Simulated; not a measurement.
Run report: BaAlSiH, single-point calculation

System: BaAlSiH (P3m1, 4 atoms in the cell).
Method: DFT, PBEsol, all-electron LAPW, scalar-relativistic; levels and slopes about the band extrema at the converged density, no spin polarisation.

The structure derives from a Materials Project entry. Figures and captions count atoms from 1; the log counts them from 0 in places.

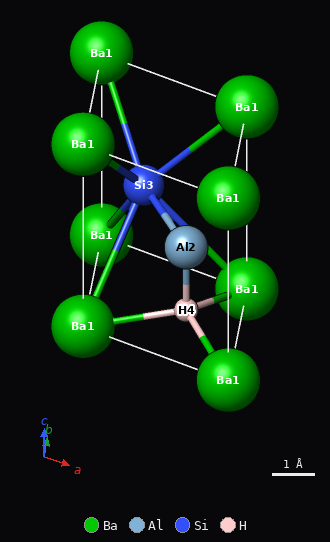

**Figure 1.** The input geometry (ball-and-stick view of the cell of the calculation, seen at an oblique angle; atoms are numbered from 1 in the order of the input). An atom can appear more than once, as a periodic image.

The input
```yaml
crystal:
  lattice:
    - [4.29907459865, 0.0, 0.0]
    - [-2.14953729933, 3.7231078152, 0.0]
    - [0.0, 0.0, 5.07456967172]
  atoms:
    - { symbol: Ba, position: [0.0, 0.0, 0.004849397014] }
    - { symbol: Al, position: [0.666666666667, 0.333333333333, 0.468926197853] }
    - { symbol: Si, position: [0.333333333333, 0.666666666667, 0.54446924074] }
    - { symbol: H, position: [0.666666666667, 0.333333333333, 0.124656164392] }
kpoints:
  mp_grid: { grid: [6, 6, 4] }
scf:
  occupations: { method: fixed }
hamiltonian:
  xc: pbesol
  pseudopotentials: { kind: all_electron, lapw: { basis_error: 0.001 } }
output:
  eigenstates:
    kpoints:
      - [0.0, -0.545936801, 0.171731608]
      - [0.003421095, -0.547647349, 0.171731608]
      - [0.00684219, -0.549357896, 0.171731608]
      - [0.013684379, -0.552778991, 0.171731608]
      - [-0.003421095, -0.544226254, 0.171731608]
      - [-0.00684219, -0.542515706, 0.171731608]
      - [-0.013684379, -0.539094612, 0.171731608]
      - [0.0, -0.542974046, 0.171731608]
      - [0.0, -0.540011291, 0.171731608]
      - [0.0, -0.534085781, 0.171731608]
      - [0.0, -0.548899556, 0.171731608]
      - [0.0, -0.551862311, 0.171731608]
      - [0.0, -0.557787822, 0.171731608]
      - [0.0, -0.545936801, 0.175769822]
      - [0.0, -0.545936801, 0.179808036]
      - [0.0, -0.545936801, 0.187884464]
      - [0.0, -0.545936801, 0.167693393]
      - [0.0, -0.545936801, 0.163655179]
      - [0.0, -0.545936801, 0.155578751]
      - [0.002419079, -0.545051357, 0.171731608]
      - [0.004838159, -0.544165912, 0.171731608]
      - [0.009676318, -0.542395023, 0.171731608]
      - [-0.002419079, -0.546822246, 0.171731608]
      - [-0.004838159, -0.54770769, 0.171731608]
      - [-0.009676318, -0.549478579, 0.171731608]
      - [0.002419079, -0.547146341, 0.174587056]
      - [0.004838159, -0.548355881, 0.177442505]
      - [0.009676318, -0.55077496, 0.183153402]
      - [-0.002419079, -0.544727262, 0.168876159]
      - [-0.004838159, -0.543517722, 0.16602071]
      - [-0.009676318, -0.541098643, 0.160309813]
      - [0.0, -0.543841817, 0.174587056]
      - [0.0, -0.541746833, 0.177442505]
      - [0.0, -0.537556865, 0.183153402]
      - [0.0, -0.548031786, 0.168876159]
      - [0.0, -0.55012677, 0.16602071]
      - [0.0, -0.554316738, 0.160309813]
      - [0.00197517, -0.545213839, 0.174063072]
      - [0.00395034, -0.544490877, 0.176394536]
      - [0.00790068, -0.543044952, 0.181057464]
      - [-0.00197517, -0.546659764, 0.169400143]
      - [-0.00395034, -0.547382726, 0.167068679]
      - [-0.00790068, -0.548828651, 0.162405751]
      - [0.0, 0.0, 0.0]
      - [0.003421095, -0.001710547, 0.0]
      - [0.00684219, -0.003421095, 0.0]
      - [0.013684379, -0.00684219, 0.0]
      - [0.0, 0.002962755, 0.0]
      - [0.0, 0.00592551, 0.0]
      - [0.0, 0.01185102, 0.0]
      - [0.0, 0.0, 0.004038214]
      - [0.0, 0.0, 0.008076428]
      - [0.0, 0.0, 0.016152857]
      - [0.002419079, 0.000885445, 0.0]
      - [0.004838159, 0.001770889, 0.0]
      - [0.009676318, 0.003541778, 0.0]
      - [0.002419079, -0.00120954, 0.002855449]
      - [0.004838159, -0.002419079, 0.005710897]
      - [0.009676318, -0.004838159, 0.011421795]
      - [0.0, 0.002094984, 0.002855449]
      - [0.0, 0.004189968, 0.005710897]
      - [0.0, 0.008379937, 0.011421795]
      - [0.00197517, 0.000722962, 0.002331464]
      - [0.00395034, 0.001445925, 0.004662928]
      - [0.00790068, 0.00289185, 0.009325856]
      - [0.0, 0.0, -0.5]
      - [0.003421095, -0.001710547, -0.5]
      - [0.00684219, -0.003421095, -0.5]
      - [0.013684379, -0.00684219, -0.5]
      - [0.0, 0.002962755, -0.5]
      - [0.0, 0.00592551, -0.5]
      - [0.0, 0.01185102, -0.5]
      - [0.0, 0.0, -0.495961786]
      - [0.0, 0.0, -0.491923572]
      - [0.0, 0.0, -0.483847143]
      - [0.002419079, 0.000885445, -0.5]
      - [0.004838159, 0.001770889, -0.5]
      - [0.009676318, 0.003541778, -0.5]
      - [0.002419079, -0.00120954, -0.497144551]
      - [0.004838159, -0.002419079, -0.494289103]
      - [0.009676318, -0.004838159, -0.488578205]
      - [0.0, 0.002094984, -0.497144551]
      - [0.0, 0.004189968, -0.494289103]
      - [0.0, 0.008379937, -0.488578205]
      - [0.00197517, 0.000722962, -0.497668536]
      - [0.00395034, 0.001445925, -0.495337072]
      - [0.00790068, 0.00289185, -0.490674144]
    de_dk: true
    e_range: [-3, 3.666776203584]
checkpoint:
  read: ck
  post_process_only: true
```

Hardware: 2 threads of AMD EPYC (Zen 5), 32 GiB of memory available, shared host.

Launched with:
```bash
dft run input.yaml --threads 2 --pin off --max-ram 6144MiB --backend cpu --events-out ev --progress --plain --runs-dir out
```

What the program printed
```
LAPW: plane waves up to 8.732 Å⁻¹, error target 1.0e-3 eV per atom; small_component_spin mean_spin; H in spheres of 0.657 Å, 1 of its electrons in bands, Dirac shells []; Al in spheres of 1.090 Å, 11 of its electrons in bands, Dirac shells []; Si in spheres of 1.277 Å, 12 of its electrons in bands, Dirac shells []; Ba in spheres of 1.277 Å, 28 of its electrons in bands, Dirac shells [] (how accurate: hamiltonian.pseudopotentials.lapw.basis_error, Limitations)
Engine: dft, x86_64-unknown-linux-gnu
Pseudopotentials: kind: all_electron
Pseudopotential: Ba, LAPW, valence charge 28, lapw/all_electron/scalar/gaussian/Ba, Koelling and Harmon's equation, gaussian nucleus
Pseudopotential: Al, LAPW, valence charge 11, lapw/all_electron/scalar/gaussian/Al, Koelling and Harmon's equation, gaussian nucleus
Pseudopotential: Si, LAPW, valence charge 12, lapw/all_electron/scalar/gaussian/Si, Koelling and Harmon's equation, gaussian nucleus
Pseudopotential: H, LAPW, valence charge 1, lapw/all_electron/scalar/gaussian/H, Koelling and Harmon's equation, gaussian nucleus
Functional definition: PBEsol
  exchange = pbesol_x
  correlation = pbesol_c
Crystal: 4 atoms, lattice volume = 81.223 Å³
Basis set: ecut = 290.47259880737425 eV, 909 PW (Γ), exchange–correlation at level 2
Bands: 32, of which v1, the nominal top of the filled ones, is band 26 counted from 1 (25 counted from 0)
Symmetry: 6 space group operations
Space group: P3m1 (ITA 156), of the structure as read, at distance tolerance 4.3e-5 Å
k-points: 24 of 144 (time reversal used)
Non-local potential: Ba, projectors of the file, none
Non-local potential: Al, projectors of the file, none
Non-local potential: Si, projectors of the file, none
Non-local potential: H, projectors of the file, none
Initial density: read from a saved state, or passed on in memory by an earlier SCF of this step, an earlier step, the calling program or the single point that the run made first
Stability of the state it starts from, as read at its close in the unpolarized treatment: not read negative (Ritz values of 1 − χ₀K, real part plus size of imaginary part, from 0.98 to 0.98, by its mixing steps under the symmetry group of the SCF that read it)
Initial wavefunctions: plane waves of lowest kinetic energy (no species holds an atomic orbital)
Functional: x = pbesol(κ = 0.804, μ = 0.12345679012345678), c = pbesol(β = 0.046)
NSCF: frozen V_eff on 24 k-points
the basis was enlarged: its passes take 219.9 KiB over the memory plan, 2 of 2 planned eigensolver slots
SCF 1: post-processed at a frozen density
NSCF: frozen V_eff on 87 k-points
post-processed at a frozen density (a non-self-consistent diagonalisation pass)
Frozen density: held to its close (this run's Kohn–Sham map moves it by 0.968 times the closing residual that it is held to, a close tighter than 2.5e-8 e/Å³ being held as that figure; up to 4 times is held)
Free energy (F): -235775.491655 eV
Harris-Foulkes:  -235775.491655 eV  (|F-HF|=2.33e-10)
Internal energy: -235775.491655 eV  (E = F + TS)
E sigma→0 (E₀):  -235775.491655 eV
Fermi energy:    9.354320 eV
--- Per-component energies (eV) ---
  E_band       = -3407.080259
  E_kinetic    = 250287.053930
  E_xc         = -6363.073258
  E_electrostatic = -479699.472327  (all electrons and nuclei)
  E_smearing   = -0.000000  (= −TS)
  E_closure    = 0.000000  (closes the sum)
  E_atoms      = -235758.200508  (free atoms, spherical and without spin; not in F)
  Σ components = -235775.491655   (vs F -235775.491655, Δ=0.00e0)
--- Band table (eV; the first three rows and the last of 24) ---
  k-point 0: bands = ["-227.1781", "-164.4006", "-164.3911", "-164.3911", "-123.2520", "-93.0893", "-79.5303", "-79.5303", "-79.5125", "-73.3288", "-73.3241", "-73.3241", "-73.3171", "-73.3171", "-54.7821", "-54.7587", "-54.7587", "-17.6813", "-3.1115", "-2.6939", "-2.6939", "0.5018", "5.3497", "8.6326", "8.7481", "8.7481", "10.6295", "12.3874", "12.3874", "13.6366", "13.6366", "13.9084"]
  k-point 1: bands = ["-227.1781", "-164.4006", "-164.3911", "-164.3911", "-123.2520", "-93.0893", "-79.5303", "-79.5303", "-79.5125", "-73.3288", "-73.3241", "-73.3241", "-73.3171", "-73.3171", "-54.7821", "-54.7587", "-54.7587", "-17.6789", "-3.2919", "-2.6879", "-2.6879", "0.9805", "4.8124", "8.9110", "8.9110", "8.9514", "10.9507", "11.5102", "11.5102", "12.6188", "12.6188", "12.9665"]
  k-point 2: bands = ["-227.1781", "-164.4006", "-164.3911", "-164.3911", "-123.2520", "-93.0893", "-79.5303", "-79.5303", "-79.5125", "-73.3288", "-73.3241", "-73.3241", "-73.3171", "-73.3171", "-54.7821", "-54.7587", "-54.7587", "-17.6765", "-3.4487", "-2.6819", "-2.6819", "1.5485", "4.1903", "9.1146", "9.1146", "9.3543", "11.0551", "11.0551", "11.2333", "11.8947", "11.8947", "12.5535"]
  k-point 23: bands = ["-227.1781", "-164.4006", "-164.3911", "-164.3911", "-123.2520", "-93.0893", "-79.5303", "-79.5303", "-79.5125", "-73.3288", "-73.3240", "-73.3240", "-73.3171", "-73.3171", "-54.7821", "-54.7588", "-54.7587", "-17.6141", "-3.2783", "-3.1174", "-3.0694", "2.5283", "3.5240", "6.3756", "7.1154", "8.9118", "12.4543", "13.4618", "13.8299", "14.2008", "14.4692", "14.6332"]
```

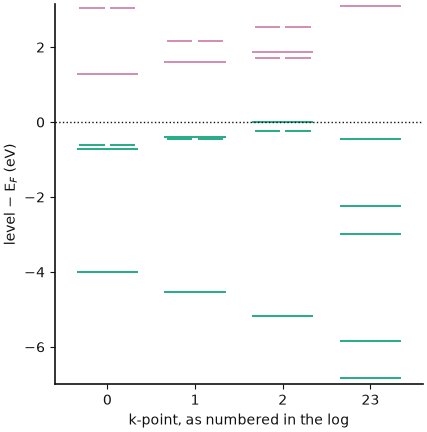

**Figure 2.** Kohn–Sham levels near the Fermi level (dotted) at the few k-points that the log prints; levels within 0.02 eV of each other stand side by side. Among these points the highest filled and lowest empty levels are 1.28 eV apart; the gap on the full mesh, 0.71 eV, has an edge at a point that isn't printed.

Key numbers

| quantity | value |
| --- | --- |
| outcome | converged |
| space group (tolerance 0.01 Å) | P3m1 (156) |
| electrons in bands (core shells apart) | 52 |
| free energy | −235775.4917 eV |
| Fermi energy | 9.354 eV |
| gap on the k-point mesh | 0.71 eV |
| wall time | 12 s (CPU time 23 s) |
| peak memory | 0.44 GiB |
